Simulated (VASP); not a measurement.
**LaAgSb2: structure and properties in VASP**

Aim: relax LaAgSb2 with r2SCAN, compute its properties on that cell and hold them against experiment. The steps: relaxing cell and atoms (r2SCAN), single point with fields (r2SCAN), band structure (r2SCAN), density of states (r2SCAN), zone-centre phonons (r2SCAN), volume scan with r2SCAN, fit for r2SCAN and relaxing the atoms (r2SCAN), changed input. The start is a computed cell from the Materials Project.

Program: VASP 6.6.1. Level of theory: r2SCAN; plane waves and PAW (La, Ag, Sb). Results are calculated unless marked as measured.

Experimental background.

For LaAgSb2, tetragonal layered (Sb self-flux single crystal, 240 K), “Successive destruction of charge density wave states by pressure in LaAgSb2” (2021, arxiv:2102.04612) gives, by single-crystal X-ray diffraction: lattice constant a 4.3941 ± 0.0018 Å [measured at 240 K, above the CDW transitions]; lattice constant c 10.868 ± 0.006 Å [measured at 240 K, above the CDW transitions].

For LaAgSb2, tetragonal ZrCuSiAs-type (powder in silicone oil, 300 K), “Lattice dynamics of topological Dirac semimetal LaAgSb2 with charge density wave ordering” (2020, arxiv:2008.13248) gives, by synchrotron XRD under pressure: bulk modulus (B0 of tetragonal phase, Birch-Murnaghan with B0' fixed at 4) 67.5 ± 1.7 GPa [equation-of-state fit with B0' fixed at 4]; Raman mode (P3, Eg(3)) 99 cm⁻¹ [Eg mode seen in c-axis backscattering, where it is nominally forbidden; the paper's table …]; Raman mode (P5, A1g(1), out-of-phase La and Sb vibration) 127 cm⁻¹.

Most raw output is cut from this account.

## Step 1: The structure

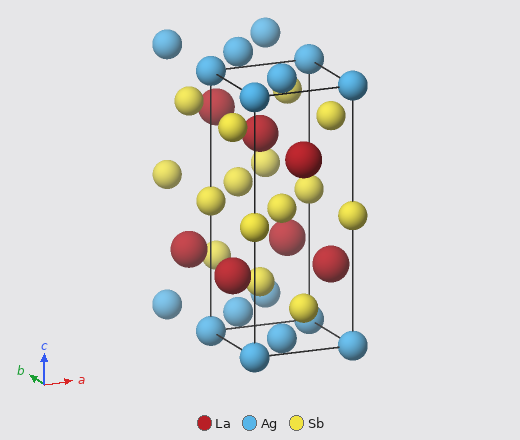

The starting structure, seen slightly off an axis (lanthanum red, silver blue, antimony yellow). 1×2×1 cells are drawn. Some periodic images of atoms are drawn too.

Coordinates:

```xyz
8
Lattice="4.4035 0.0000 0.0000 0.0000 4.4035 0.0000 0.0000 0.0000 11.0668" Properties=species:S:1:pos:R:3 pbc="T T T"
La    0.0000    2.2017    2.9105
La    2.2017    0.0000    8.1563
Ag    0.0000    0.0000    0.0000
Ag    2.2017    2.2017    0.0000
Sb    0.0000    2.2017    9.2221
Sb    2.2017    0.0000    1.8447
Sb    0.0000    0.0000    5.5334
Sb    2.2017    2.2017    5.5334
```

## Step 2: Relaxing cell and atoms (r2SCAN)

The start need not lie at this functional's minimum. ISIF = 3 frees volume, shape and positions, and EDIFFG sets the threshold on forces and stress at which the search stops. r2SCAN adds the kinetic-energy density, costs more than a GGA and is run with LASPH.

The input, INCAR:

```
SYSTEM = LaAgSb2
PREC = Accurate
ENCUT = 400
EDIFF = 1E-06
NELM = 100
ISMEAR = 0
SIGMA = 0.05
LREAL = .FALSE.
ALGO = Normal
METAGGA = R2SCAN
LASPH = .TRUE.
NBANDS = 40
LORBIT = 11
LWAVE = .FALSE.
LCHARG = .FALSE.
KPAR = 4
IBRION = 2
NSW = 60
ISIF = 3
EDIFFG = -0.01
```

The input, POSCAR:

```
LaAgSb2
1.0
    4.4034617500      0.0000000000      0.0000000000
    0.0000000000      4.4034617500      0.0000000000
    0.0000000000      0.0000000000     11.0668197600
La Ag Sb
2 2 4
Direct
    0.0000000000      0.5000000000      0.2629930000
    0.5000000000      0.0000000000      0.7370070000
    0.0000000000      0.0000000000      0.0000000000
    0.5000000000      0.5000000000      0.0000000000
    0.0000000000      0.5000000000      0.8333123600
    0.5000000000      0.0000000000      0.1666876400
    0.0000000000      0.0000000000      0.5000000000
    0.5000000000      0.5000000000      0.5000000000
```

The input, KPOINTS:

```
Automatic mesh
0
Gamma
5 5 2
0 0 0
```

The projector-augmented-wave data sets are La, Ag and Sb (PBE family, release 64).

Launch:

```bash
$ mpirun -np 4 vasp_std
```

It took 3.6 min on 4 MPI ranks of Intel Xeon Platinum 8488C (Sapphire Rapids), shared host; peak memory 1.2 GiB; 14 min of CPU time.

The k-mesh is coarse for a metal. The PAW data sets were made with PBE, which is usual practice but a small mismatch for other functionals. The run keeps the 16 symmetry operations of its start, so it cannot find a distortion of lower symmetry.

Step by step:

```tsv
step	energy less that of the first step (eV)	largest force (eV/Å)	pressure (GPa)	volume (Å³)
1	0.0000	0.0549	0.19	214.59
2	-0.0006	0.0284	-0.15	215.59
3	-0.0007	0.0337	-0.06	215.32
4	-0.0010	0.0240	-0.04	215.21
5	-0.0013	0.0091	0.00	214.95
```

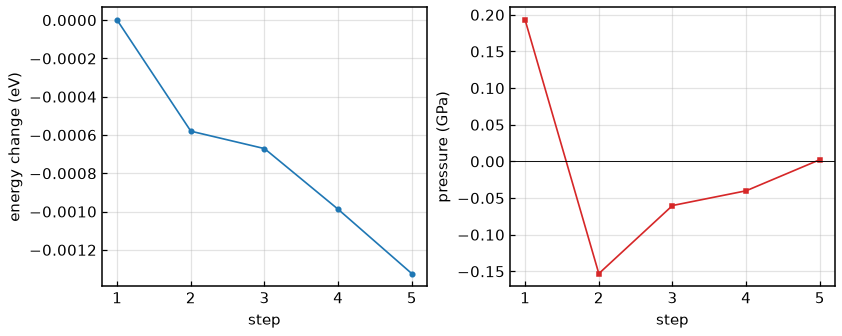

Energy and pressure along the relaxation.

```tsv
conventional cell, symmetrised	before	after	change
a (Å)	4.403	4.412	+0.2 %
b (Å)	4.403	4.412	+0.2 %
c (Å)	11.067	11.043	-0.2 %
volume (Å³/atom)	26.82	26.87	+0.2 %
```

Final coordinates:

```xyz
8
Lattice="4.4118 0.0000 0.0000 0.0000 4.4118 0.0000 0.0000 0.0000 11.0432" Properties=species:S:1:pos:R:3 pbc="T T T"
La    0.0000    2.2059    2.8970
La    2.2059    0.0000    8.1462
Ag    0.0000    0.0000    0.0000
Ag    2.2059    2.2059    0.0000
Sb    0.0000    2.2059    9.1941
Sb    2.2059    0.0000    1.8491
Sb    0.0000    0.0000    5.5216
Sb    2.2059    2.2059    5.5216
```

This step gave:

```yaml
electrons: 64
bands: 40
irreducible_k_points: 12
symmetry_operations: 16
free_energy_toten: -211.7668 eV
energy_at_zero_smearing: -211.7640 eV
fermi_energy: 7.777 eV
pressure: 0.002272 GPa
metallic: yes
scf_cycles_over_all_ionic_steps: 49
```

It ends with a largest force of 0.009 eV/Å and a pressure of 0.00 GPa.

## Step 3: Single point with fields (r2SCAN)

The relaxed cell gets a fresh self-consistent run, on a basis set for its own volume, to fix the density and to check the remaining stress.

Edit INCAR of step 2 so:

```diff
@@ -14,7 +14,5 @@
 LWAVE = .FALSE.
-LCHARG = .FALSE.
-KPAR = 4
-IBRION = 2
-NSW = 60
-ISIF = 3
-EDIFFG = -0.01
+LCHARG = .TRUE.
+ISIF = 2
+LELF = .TRUE.
+LVHAR = .TRUE.
```

The input, POSCAR:

```
LaAgSb2
1.0
    4.4118369873      0.0000000000      0.0000000000
    0.0000000000      4.4118369873      0.0000000000
    0.0000000000      0.0000000000     11.0432034876
La Ag Sb
2 2 4
Direct
    0.0000000000      0.5000000000      0.2623327903
    0.5000000000      0.0000000000      0.7376672097
    0.0000000000      0.0000000000      0.0000000000
    0.5000000000      0.5000000000      0.0000000000
    0.0000000000      0.5000000000      0.8325542166
    0.5000000000      0.0000000000      0.1674457834
    0.0000000000      0.0000000000      0.5000000000
    0.5000000000      0.5000000000      0.5000000000
```

KPOINTS is that of step 2.

Launch:

```bash
$ mpirun -np 4 vasp_std
```

Elapsed: 62 s, on 4 MPI ranks; peak memory 0.73 GiB.

Numbers from this step:

| Item | Value |
| --- | --- |
| SCF cycles | 15 |
| free energy (TOTEN) | -211.7670 eV |
| energy at zero smearing | -211.7642 eV |
| pressure | 0.007944 GPa |

Valence electrons inside each PAW sphere by angular momentum. Sphere charges, by row:

```tsv
atom	s (e)	p (e)	d (e)	f (e)	tot (e)
La1	1.981	5.669	0.686	0.128	8.463
La2	1.981	5.669	0.686	0.128	8.463
Ag3	0.403	0.325	9.169	0	9.897
Ag4	0.403	0.325	9.169	0	9.897
Sb5	1.1	1.376	0.026	0	2.503
Sb6	1.1	1.376	0.026	0	2.503
Sb7	1.156	1.239	0.03	0	2.425
Sb8	1.156	1.239	0.03	0	2.425
```

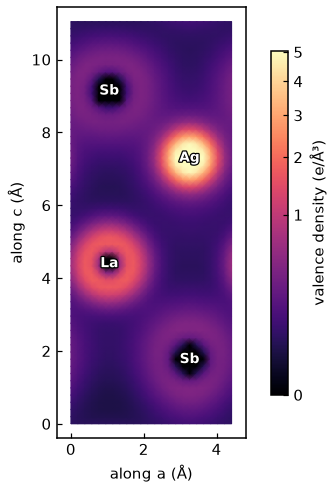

Valence density in the ac plane at fractional y = 0.000, with atoms of La and Ag and Sb within 0.2 Å of it. It is the smooth field of the valence electrons, not physical close to the nuclei. The map starts off the cell's origin, so that atoms lie inside it. The colour scale is stretched toward low values.

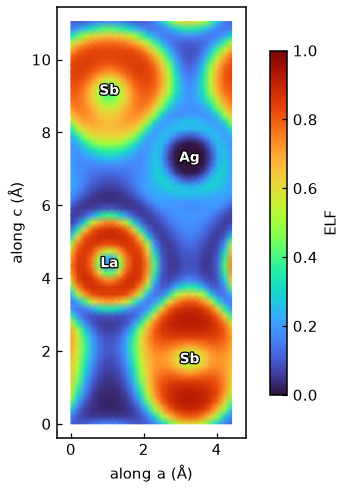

ELF in the ac plane at fractional y = 0.000, with atoms of La and Ag and Sb within 0.2 Å of it. It is the smooth field of the valence electrons, not physical close to the nuclei. The map starts off the cell's origin, so that atoms lie inside it.

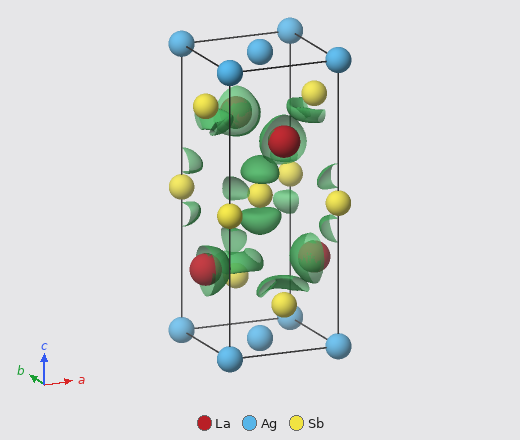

Surface of ELF = 0.84.

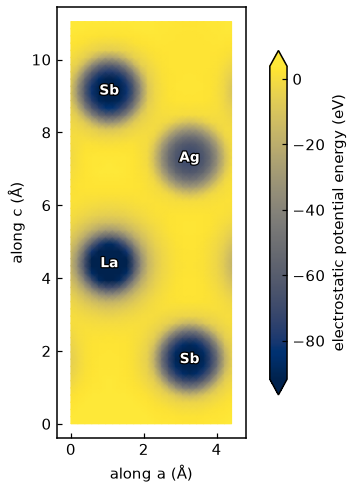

Electrostatic potential energy in the ac plane at fractional y = 0.000, with atoms of La and Ag and Sb within 0.2 Å of it. With pseudopotentials it is smooth inside the atoms' cores, unlike the true potential. The map starts off the cell's origin, so that atoms lie inside it.

In this run the pressure is 0.01 GPa, small enough to go on.

## Step 4: Band structure (r2SCAN)

The mesh alone shows little of the dispersion and can miss band extrema, so KPOINTS_OPT adds a path through the symmetry points after the self-consistent cycle.

Edit INCAR of step 3 so:

```diff
@@ -11,8 +11,6 @@
 LASPH = .TRUE.
-NBANDS = 40
+NBANDS = 52
 LORBIT = 11
 LWAVE = .FALSE.
-LCHARG = .TRUE.
-ISIF = 2
-LELF = .TRUE.
-LVHAR = .TRUE.
+LCHARG = .FALSE.
+KPAR = 4
```

POSCAR is that of step 3.

KPOINTS is that of step 3.

The input, KPOINTS_OPT:

```
Line mode
12
Line-mode
Reciprocal
  0.00000000   0.00000000   0.00000000 GAMMA
  0.00000000   0.50000000   0.00000000 X

  0.00000000   0.50000000   0.00000000 X
  0.50000000   0.50000000   0.00000000 M

  0.50000000   0.50000000   0.00000000 M
  0.00000000   0.00000000   0.00000000 GAMMA

  0.00000000   0.00000000   0.00000000 GAMMA
  0.00000000   0.00000000   0.50000000 Z

  0.00000000   0.00000000   0.50000000 Z
  0.00000000   0.50000000   0.50000000 R

  0.00000000   0.50000000   0.50000000 R
  0.50000000   0.50000000   0.50000000 A

  0.50000000   0.50000000   0.50000000 A
  0.00000000   0.00000000   0.50000000 Z

  0.00000000   0.50000000   0.00000000 X
  0.00000000   0.50000000   0.50000000 R

  0.50000000   0.50000000   0.00000000 M
  0.50000000   0.50000000   0.50000000 A
```

Launch:

```bash
$ mpirun -np 4 vasp_std
```

Wall time 6.7 min (4 MPI ranks); peak memory 1.5 GiB.

Spin-orbit coupling is off here; with elements this heavy it splits and shifts levels by tenths of an eV or more.

Numbers from this step:

```yaml
bands: 52
pressure: 0.005677 GPa
```

Electronic bands along the path, in eV, zero at the Fermi level; # counts the bands kept:

```tsv
point	#19	#20	#21	#22	#23	#24	#25	#26
Γ	-0.89	-0.64	0.44	0.44	0.69	1.77	2.21	2.34
X	-1.17	-1.17	-0.62	-0.62	-0.13	-0.13	2.26	2.26
M	-2.04	-2.04	-1.53	-1.53	2.29	2.29	2.46	2.46
Γ	-0.89	-0.64	0.44	0.44	0.69	1.77	2.21	2.34
Z	-1.11	-0.79	0.51	0.51	0.56	1.74	2.11	2.36
R	-0.59	-0.59	-0.49	-0.49	0.25	0.25	1.71	1.71
A	-1.82	-1.82	-1.57	-1.57	2.02	2.02	2.33	2.33
Z	-1.11	-0.79	0.51	0.51	0.56	1.74	2.11	2.36
jump to X	-1.17	-1.17	-0.62	-0.62	-0.13	-0.13	2.26	2.26
R	-0.59	-0.59	-0.49	-0.49	0.25	0.25	1.71	1.71
jump to M	-2.04	-2.04	-1.53	-1.53	2.29	2.29	2.46	2.46
A	-1.82	-1.82	-1.57	-1.57	2.02	2.02	2.33	2.33
```

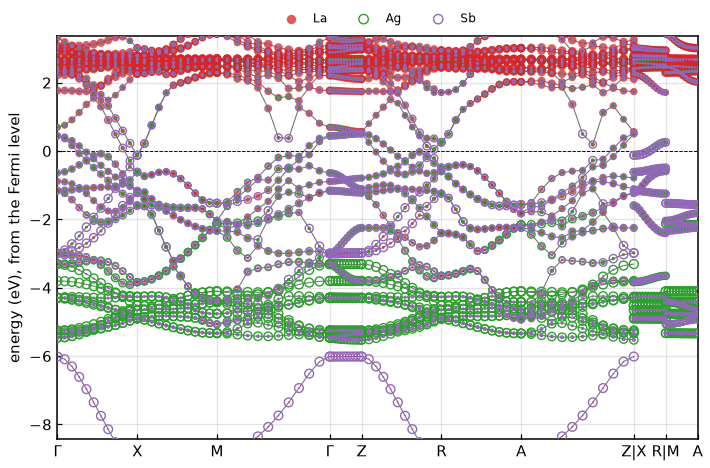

Electronic bands along the path; dots are coloured as in the legend, and their area grows with the weight.

There is no gap at this level.

## Step 5: Density of states (r2SCAN)

A density of states needs more k-points than a total energy; ISMEAR = -5 takes tetrahedra, and LORBIT projects the states on the PAW spheres. The mesh is finer than in the run before.

Edit INCAR of step 4 so:

```diff
@@ -5,3 +5,3 @@
 NELM = 100
-ISMEAR = 0
+ISMEAR = -5
 SIGMA = 0.05
@@ -16 +16,2 @@
 KPAR = 4
+NEDOS = 2001
```

POSCAR is that of step 4.

The input, KPOINTS:

```
Automatic mesh
0
Gamma
8 8 3
0 0 0
```

Launch:

```bash
$ mpirun -np 4 vasp_std
```

The job ended after 3.2 min (4 MPI ranks; peak memory 1.6 GiB; 12 min of CPU time).

On this mesh force components of up to 0.16 eV/Å appear, so the relaxed positions are not converged with the sampling. With tetrahedra the forces and stress of a metal are not exact derivatives of the energy.

This step gave:

| Property | Result |
| --- | --- |
| SCF cycles | 18 |
| irreducible k-points | 30 |
| free energy (TOTEN) | -211.8561 eV |
| Fermi energy | 8.005 eV |
| pressure | -0.1325 GPa |
| DOS at the Fermi level | 1.602 states/eV/cell |

The density of states has structure finer than the step of the table below, so its rows give means over 1 eV, whole bins alone (the curve runs from -12.0 to 1.97 eV). Peaks (eV: height): total -5.1: 20.4, -4.8: 23.2, -4.7: 25.1, -4.4: 22.2; Ag d -5.1: 15.2, -4.8: 18.8, -4.7: 19.2, -4.4: 19.0; Sb p -3.8: 1.19, -2.4: 1.73, -1.5: 1.91, -0.8: 1.84; La f 1.9: 4.56; Sb s -9.3: 9.04.

States under -12.0 eV and over 2.0 eV are left out. The density of states by energy, zero at the Fermi level; means over each step; values in states/eV/cell:

```tsv
energy (eV)	total	Ag d	Sb p	La f	Sb s
-11	0.872	0	0.0114	8.1e-5	0.427
-10	2.84	0.0592	0.0331	0.00203	1.37
-9	3.34	0.139	0.0306	0.00397	1.72
-8	0.516	0	0.0187	9.1e-4	0.286
-7	0.268	0	0.00806	6.2e-4	0.161
-6	1.19	0.785	0.0557	6.8e-4	0.00988
-5	14.6	11.0	0.592	0.00870	0.0844
-4	7.30	4.69	0.557	0.0104	0.100
-3	4.00	0.486	0.895	0.0176	0.102
-2	5.98	0.541	1.38	0.0421	0.0589
-1	5.74	0.503	1.35	0.119	0.0555
0	1.85	0.113	0.468	0.112	0.0426
1	2.08	0.0515	0.271	0.264	0.0552
```

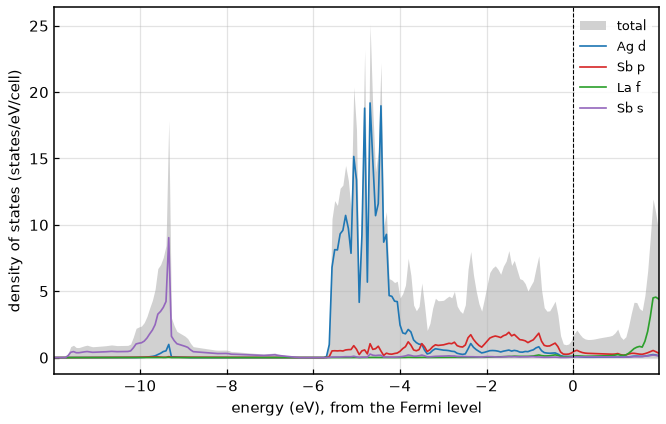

Density of states against energy.

Force by atom:

```tsv
atom	x (eV/Å)	y (eV/Å)	z (eV/Å)	size
La1	0.000	0.000	-0.159	0.159
La2	0.000	0.000	0.159	0.159
Ag3	0.000	0.000	0.000	0.000
Ag4	0.000	0.000	0.000	0.000
Sb5	0.000	0.000	-0.064	0.064
Sb6	0.000	0.000	0.064	0.064
Sb7	0.000	0.000	0.000	0.000
Sb8	0.000	0.000	0.000	0.000
```

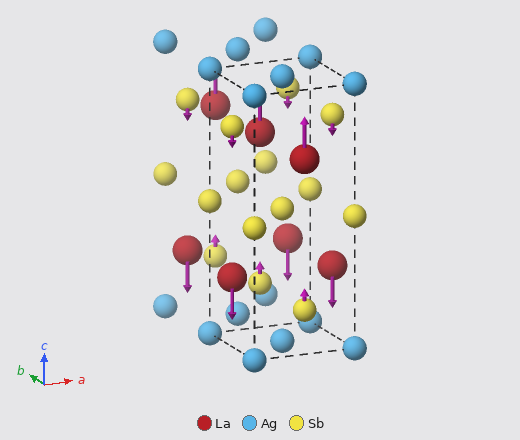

Force as arrows, the longest 0.159 eV/Å. 1×2×1 cells are drawn. Some periodic images of atoms are drawn too.

The finer mesh and the other smearing move the Fermi level by +0.23 eV from the 5×5×2 run, one measure of the sampling error in the zero of the bands above. Of the states within 0.3 eV of the Fermi level, the largest shares in the PAW spheres are Sb p 26 %, La f 6 % and Ag d 6 %. The rest lies in smaller channels or between the spheres.

## Step 6: Zone-centre phonons (r2SCAN)

Zone-centre modes test whether the atoms sit at a minimum within this cell. IBRION = 6 takes the force constants from differences of forces between displaced cells, so the forces must be tight.

The input, INCAR:

```
SYSTEM = LaAgSb2
PREC = Accurate
ENCUT = 400
EDIFF = 1E-08
NELM = 100
ISMEAR = 1
SIGMA = 0.2
LREAL = .FALSE.
ALGO = Normal
METAGGA = R2SCAN
LASPH = .TRUE.
NBANDS = 40
LORBIT = 11
LWAVE = .FALSE.
LCHARG = .FALSE.
KPAR = 4
IBRION = 6
NFREE = 2
POTIM = 0.015
ISIF = 2
NSW = 1
```

POSCAR is that of step 5.

The input, KPOINTS:

```
Automatic mesh
0
Gamma
7 7 3
0 0 0
```

Launch:

```bash
$ mpirun -np 4 vasp_std
```

Run time: 49 min. Hardware: 4 MPI ranks; peak memory 2.3 GiB.

The last energy, forces, stress and levels in OUTCAR belong to the last displaced cell, not to the cell of POSCAR.

This step gave:

```
bands                     : 40
irreducible k-points      : 20
pressure of the cell      : -0.1852 GPa
largest force of the cell : 0.03785 eV/Å
```

The modes at Γ (shares of kinetic energy by element, %) (negative means imaginary):

```tsv
mode	frequency (cm⁻¹)	symmetry	La %	Ag %	Sb %
1	-62.2	Eg	3	0	97
2	-62.2	Eg	3	0	97
3	-2.0	acoustic	27	23	50
4	-1.0	acoustic	29	21	49
5	-1.0	acoustic	29	21	49
6	53.6	Eg	36	26	39
7	53.6	Eg	36	26	39
8	55.1	Eu	1	27	73
9	55.1	Eu	1	27	73
10	77.1	A2u	16	27	57
11	84.0	Eu	35	47	17
12	84.0	Eu	35	47	17
13	88.6	Bg	0	94	6
14	92.4	Eg	37	63	1
15	92.4	Eg	37	63	1
16	99.7	Bg	0	6	94
17	107.4	A1g	53	0	47
18	122.9	A1g	47	0	53
19	124.5	A2u	20	29	51
20	131.4	Eu	35	4	61
21	131.4	Eu	35	4	61
22	137.4	A2u	37	22	41
23	149.6	Eg	25	12	64
24	149.6	Eg	25	12	64
```

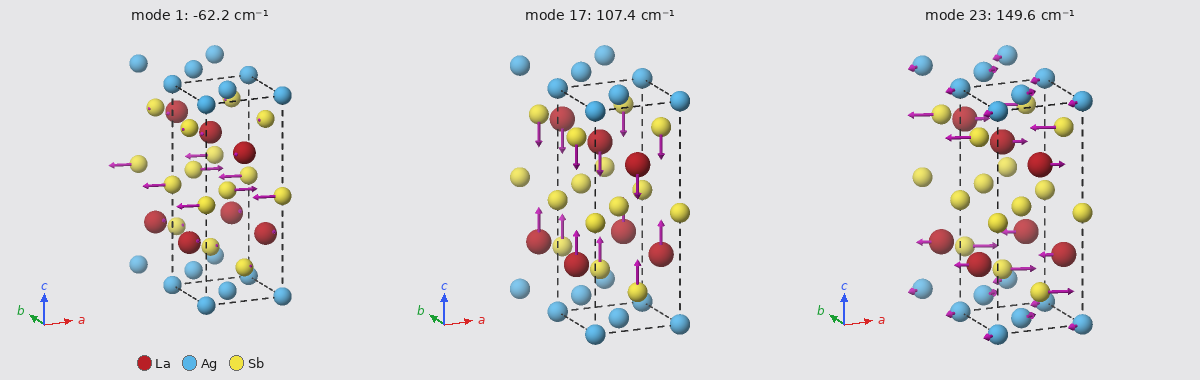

Displacement patterns of modes 1, 17 and 23 at Γ; arrows are exaggerated. 1×2×1 cells are drawn. Some periodic images of atoms are drawn too.

The three acoustic modes lie within 2.0 cm⁻¹ of zero, but 2 optical modes are imaginary, so the cell is a saddle point and not a minimum. By the characters of their eigenvectors the optical modes sort into (cm⁻¹) Raman active: Eg 62i, Eg 54, Bg 89, Eg 92, Bg 100, A1g 107, A1g 123, Eg 150; infrared active: Eu 55, A2u 77, Eu 84, A2u 125, Eu 131, A2u 137. B labels carry no number here, since it depends on the setting of the axes. With a centre of inversion no mode is active in both.

## Step 7: Volume scan with r2SCAN

An equation of state needs energies on both sides of the minimum, all on one mesh and cutoff.

The input, INCAR:

```
SYSTEM = LaAgSb2
PREC = Accurate
ENCUT = 400
EDIFF = 1E-06
NELM = 100
ISMEAR = 0
SIGMA = 0.05
LREAL = .FALSE.
ALGO = Normal
METAGGA = R2SCAN
LASPH = .TRUE.
NBANDS = 40
LORBIT = 11
LWAVE = .FALSE.
LCHARG = .FALSE.
KPAR = 4
ISIF = 2
```

Edit POSCAR of step 6 so:

```diff
@@ -2,5 +2,5 @@
 1.0
-    4.4118369873      0.0000000000      0.0000000000
-    0.0000000000      4.4118369873      0.0000000000
-    0.0000000000      0.0000000000     11.0432034876
+    4.3217742267      0.0000000000      0.0000000000
+    0.0000000000      4.3217742267      0.0000000000
+    0.0000000000      0.0000000000     10.8177687322
 La Ag Sb
```

The input, KPOINTS:

```
Automatic mesh
0
Gamma
5 5 2
0 0 0
```

Launch:

```bash
$ mpirun -np 4 vasp_std
```

The job ended after 68 s (4 MPI ranks; peak memory 1.1 GiB; 4.2 min of CPU time).

The scan keeps the cell's shape and the fractional positions fixed.

This step gave:

* SCF cycles: 16
* irreducible k-points: 12
* free energy (TOTEN): -211.5748 eV
* energy at zero smearing: -211.5731 eV
* Fermi energy: 8.577 eV
* pressure: 4.904 GPa

Force by atom:

```tsv
atom	x (eV/Å)	y (eV/Å)	z (eV/Å)	size
La1	0.000	0.000	-0.046	0.046
La2	0.000	0.000	0.046	0.046
Ag3	0.000	0.000	0.000	0.000
Ag4	0.000	0.000	0.000	0.000
Sb5	0.000	0.000	-0.222	0.222
Sb6	0.000	0.000	0.222	0.222
Sb7	0.000	0.000	0.000	0.000
Sb8	0.000	0.000	0.000	0.000
```

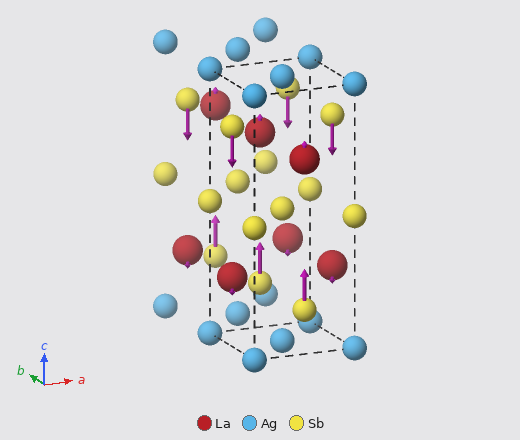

Force as arrows, the longest 0.222 eV/Å. 1×2×1 cells are drawn. Some periodic images of atoms are drawn too.

The pressure here is 4.90 GPa.

(Continued in part 2 of 2.)

[Lines on the potential files, build, host, timing and source positions are cut from VASP's logs without a mark.]

[Logs are printed without paths, hosts, clocks, repeated set-up lines and the standing remarks that a program may print on its own settings, such as how far it seeks lower states.]

[Hosts, paths, dates, database ids (printed as entryN), source tags and the programs' standing remarks are cut or masked in the printed files.]

[A measured line is paired with the nearest computed mode of its activity, which favours agreement.]

[In band tables of VASP the shares of atoms and orbitals are scaled to a sum of 1 inside the atoms' spheres.]
